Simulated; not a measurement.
# ZrBr (model structure): convergence and level of theory in optics, part 2 of 2

Aim: to see which settings the spectrum of ZrBr (model structure) depends on, and what each costs. The cell was made here by substitution or stacking, whether or not such a phase is known.

DFT, PBE, plane-wave PAW, default files, scalar-relativistic, independent-particle optical response without local fields.

So far. Step 4 (Functional PBEsol): The strongest peak goes from 2.71 to 2.70 eV, at about the same cost. Step 5 (Biaxial strain, x +4.0 %, y +4.0 %): The strongest peak goes from 2.71 to 2.44 eV, at about the same cost.

### Step 7. Functional LDA

The cell stays as it is, so only the potential changes with the functional.

This step: DFT, LDA, plane-wave PAW, default files, scalar-relativistic, independent-particle optical response without local fields.

input.yaml reads:

```yaml
crystal:
  lattice:
    - [3.5343479109, 0.0, 0.0]
    - [1.7671739554, 3.0608350766, 0.0]
    - [0.0, 0.0, 21.13]
  atoms:
    - { symbol: Zr, position: [0.3333333333, 0.3333333333, 0.5554648282] }
    - { symbol: Zr, position: [0.6666666667, 0.6666666667, 0.4445351718] }
    - { symbol: Br, position: [0.0, 0.0, 0.3550269896] }
    - { symbol: Br, position: [0.0, 0.0, 0.6449730104] }
kpoints:
  mp_grid: { grid: [11, 11, 1] }
scf:
  occupations: { method: fermi_dirac, width: 0.05 }
hamiltonian:
  xc: lda
  pseudopotentials: { kind: paw }
output:
  optics:
    e_range: [0, 15]
    de: 0.05
    sigma: 0.1
    drude_damping: 0.05
    nscf_kmesh: { grid: [21, 21, 1] }
    bands: { spectra_wanted_up_to: 15 }
```

Launch:

```
$ dft run input.yaml --threads 4 --pin off --max-ram 8192MiB --backend cpu --events-out ev --progress --plain --runs-dir out
```

Numbers of over 12 decimals in the logs are rounded to 6 here.

The program printed:

```text
[...]
Crystal: 4 atoms, lattice volume = 228.586 Å³
Basis set: ecut = 420 eV, 4445 PW (Γ)
Bands: 23, of which v1, the nominal top of the filled ones, is band 19 counted from 1 (18 counted from 0)
[...]
k-points: 16 of 121
[...]
SCF 1 converged in 11 iterations: F = -13546.660036 eV  dr2 = 2.77e-13
[...]
SCF converged after 11 iterations
Free energy (F): -13546.660036 eV
[...]
Fermi energy:    2.220955 eV
[...]
(head of the table of spectra)
# intraband_term = drude
# n_periodic_directions = 2
[...]
# eps1_interband_at_0_completed(xx yy zz) = 22.247381 22.247381 5.679123
# k_sum = mesh_cells
# eps2_relative_error = 0.0005
# drude_weight_relative_error = 0.0101
# eps1_interband_at_0_relative_error = 0.0037
# f_sum_interband_n_eff(xx yy zz) = 32.977161 32.977161 33.197927
# f_sum_interband_n_eff_momentum_only(xx yy zz) = 31.293605 31.293605 31.460056
# fermi_ev = 2.234141
# fermi_mp_grid = 21 21 1
# fermi_mp_shift = 0 0 0
# occupation_method = fermi_dirac
# smearing_width_ev = 5e-2
# drude_damping_ev = 5e-2
[...]
# drude_plasma_energy_ev(xx yy zz) = 0.667076 0.667076 0.000000
# f_sum_intraband_n_eff(xx yy zz) = 0.073771 0.073771 0.000000
# f_sum_n_eff(xx yy zz) = 33.050932 33.050932 33.197927 of n_electrons = 38.000000
```

It took 41 s on 4 threads of Intel Xeon Platinum 8559C (Emerald Rapids), shared host; peak memory 2.1 GiB; 2.6 min of CPU time.

Numbers from this step:

```
strongest absorbance peak                           : 2.662 eV
peak absorbance                                     : 26.09 %
bands summed                                        : 87
spectra valid up to                                 : 21.92 eV
program's estimate of the k-sum error in Im epsilon : 0.05 %
electrons in the f-sum                              : 33.05
```

The absorbance of the free sheet has structure finer than the step of the table below, so its rows give means over 1 eV, whole bins alone (the curve runs from 0.3 to 15 eV). Peaks (eV: height): base run 2.7: 26.1, 4.4: 20.2, 5.2: 16.2, 6.0: 15.6, 8.9: 17.3, 10.3: 17.3, 11.6: 15.6; functional LDA 2.6: 26.0, 4.3: 20.6, 5.0: 16.7, 8.8: 17.7, 9.8: 16.6, 10.2: 16.8, 11.5: 16.5.

The runs together. Table of absorbance of the free sheet by photon energy; means over each step:

```
photon energy (eV)  base run (%)  functional LDA (%)
                 1          3.98                4.09
                 2          7.75                8.05
                 3          12.5                12.4
                 4          9.98                10.9
                 5          14.7                14.6
                 6          12.1                12.7
                 7          10.7                10.6
                 8          10.7                10.8
                 9          14.5                14.7
                10          15.1                15.2
                11          14.3                14.1
                12          13.3                12.7
                13          13.6                13.2
                14          9.79                9.38
```

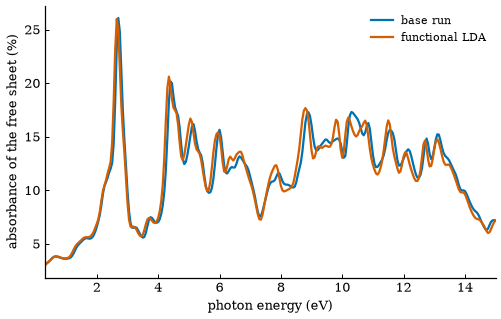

Absorbance of the free sheet, plotted against photon energy.

The strongest peak goes from 2.71 to 2.66 eV, at about the same cost.

### Step 8. Open boundary along the normal

Images of the sheet along the normal can still act on each other, so their distance or their coupling is changed.

This step: DFT, PBE, plane-wave PAW, default files, scalar-relativistic, independent-particle optical response without local fields.

Changes to input.yaml since step 7:

```diff
@@ -10,2 +10,3 @@
     - { symbol: Br, position: [0.0, 0.0, 0.6449730104] }
+  periodic: [true, true, false]
 kpoints:
@@ -15,3 +16,3 @@
 hamiltonian:
-  xc: lda
+  xc: pbe
   pseudopotentials: { kind: paw }
```

The program printed:

```text
[...]
Crystal: 4 atoms, lattice volume = 390.025 Å³
Basis set: ecut = 420 eV, 7543 PW (Γ)
Bands: 23, of which v1, the nominal top of the filled ones, is band 19 counted from 1 (18 counted from 0)
[...]
k-points: 16 of 121
[...]
SCF 1 converged in 10 iterations: F = -13938.095053 eV  dr2 = 1.35e-12
[...]
SCF converged after 10 iterations
Free energy (F): -13938.095053 eV
[...]
Fermi energy:    -3.554053 eV
[...]
(head of the table of spectra)
# intraband_term = drude
# n_periodic_directions = 2
[...]
# eps1_interband_at_0_completed(xx yy zz) = 13.565048 13.565048 3.691737
# k_sum = mesh_cells
# eps2_relative_error = 0.0005
# drude_weight_relative_error = 0.0099
# eps1_interband_at_0_relative_error = 0.0037
# f_sum_interband_n_eff(xx yy zz) = 33.258466 33.258466 33.447418
# f_sum_interband_n_eff_momentum_only(xx yy zz) = 31.503037 31.503037 31.631321
# fermi_ev = -3.541521
# fermi_mp_grid = 21 21 1
# fermi_mp_shift = 0 0 0
# occupation_method = fermi_dirac
# smearing_width_ev = 5e-2
# drude_damping_ev = 5e-2
[...]
# drude_plasma_energy_ev(xx yy zz) = 0.490835 0.490835 0.000000
# f_sum_intraband_n_eff(xx yy zz) = 0.068147 0.068147 0.000000
# f_sum_n_eff(xx yy zz) = 33.326613 33.326613 33.447418 of n_electrons = 38.000000
```

Elapsed: 91 s, on 4 threads; peak memory 2.5 GiB; 5.4 min of CPU time.

This step gave:

| Item | Value |
| --- | --- |
| strongest absorbance peak | 2.709 eV |
| peak absorbance | 26.14 % |
| bands summed | 116 |
| spectra valid up to | 23.03 eV |
| electrons in the f-sum | 33.33 |

The absorbance of the free sheet has structure finer than the step of the table below, so its rows give means over 1 eV, whole bins alone (the curve runs from 0.3 to 15 eV). Peaks (eV: height): base run 2.7: 26.1, 4.4: 20.2, 5.2: 16.2, 6.0: 15.6, 8.9: 17.3, 10.3: 17.3, 11.6: 15.6; open boundary along the normal 2.7: 26.1, 4.4: 20.2, 5.2: 16.2, 6.0: 15.7, 8.9: 17.5, 10.3: 17.7, 11.7: 16.2.

The runs together. The absorbance of the free sheet by photon energy; means over each step:

```
photon energy (eV)  base run (%)  open boundary along the normal (%)
                 1          3.98                                3.98
                 2          7.75                                7.75
                 3          12.5                                12.5
                 4          9.98                                9.98
                 5          14.7                                14.7
                 6          12.1                                12.1
                 7          10.7                                10.7
                 8          10.7                                10.6
                 9          14.5                                14.6
                10          15.1                                15.0
                11          14.3                                14.1
                12          13.3                                13.6
                13          13.6                                13.3
                14          9.79                                9.98
```

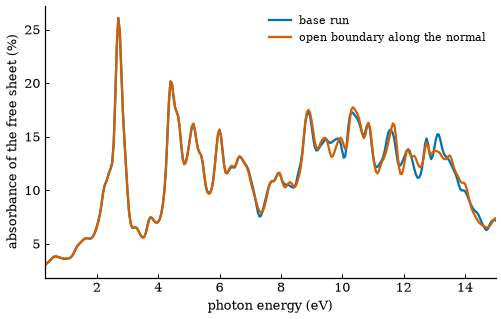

Absorbance of the free sheet against photon energy.

The strongest peak stays at 2.71 eV, at 2.1 times the base run's time.

### Step 9. The ladder

Missteps, static runs and runs along another axis are left out of this table.

Times are for 4 threads of Intel Xeon Platinum 8559C (Emerald Rapids), shared host. The runs compared:

```
no.                                 run  strongest absorbance peak (eV)  time  memory (GiB)
  1                            spectrum                           2.709  44 s           2.2
  2                   functional PBEsol                           2.699  43 s           2.1
  3  biaxial strain, x +4.0 %, y +4.0 %                           2.443  48 s           2.3
  4                      functional LDA                           2.662  41 s           2.1
  5      open boundary along the normal                           2.709  91 s           2.5
```

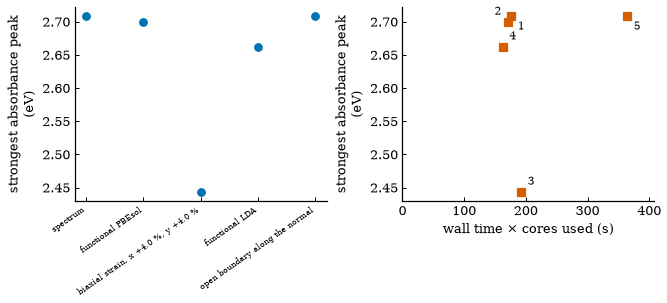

The series as plots; the last panel sets the first result against cost, with the runs numbered as in the table.

### Step 10. What came out

```yaml
strongest_absorbance_peak: 2.71 eV
peak_absorbance: 26.1 %
```

**Reading.** In the base run the highest peak of the absorbance, the carriers’ rise at the lowest energies apart, is 26.1 % of normally incident light, at 2.71 eV (E ∥ x, up to 15 eV). The carriers' damping of 0.05 eV is typed, not computed; it shapes the response at the lowest energies. The run has no spin polarisation; magnetic order or correlation, untested here, could change the spectrum. In the base run the cell is 21.1 Å high, and the in-plane polarisability is (ε − 1) times that height over 4π; a run in another cell uses its own height. Bands touch or overlap by little at this level, so the carriers are few and their weight hangs on smearing, mesh and functional. The Fermi-Dirac width of 0.05 eV acts as an electron temperature of 580 K in the carriers' term.

[Logs are printed without paths, hosts, clocks, repeated set-up lines and the standing remarks that a program may print on its own settings, such as how far it seeks lower states.]

[Hosts, paths, dates, database ids (printed as entryN), source tags and the programs' standing remarks are cut or masked in the printed files.]
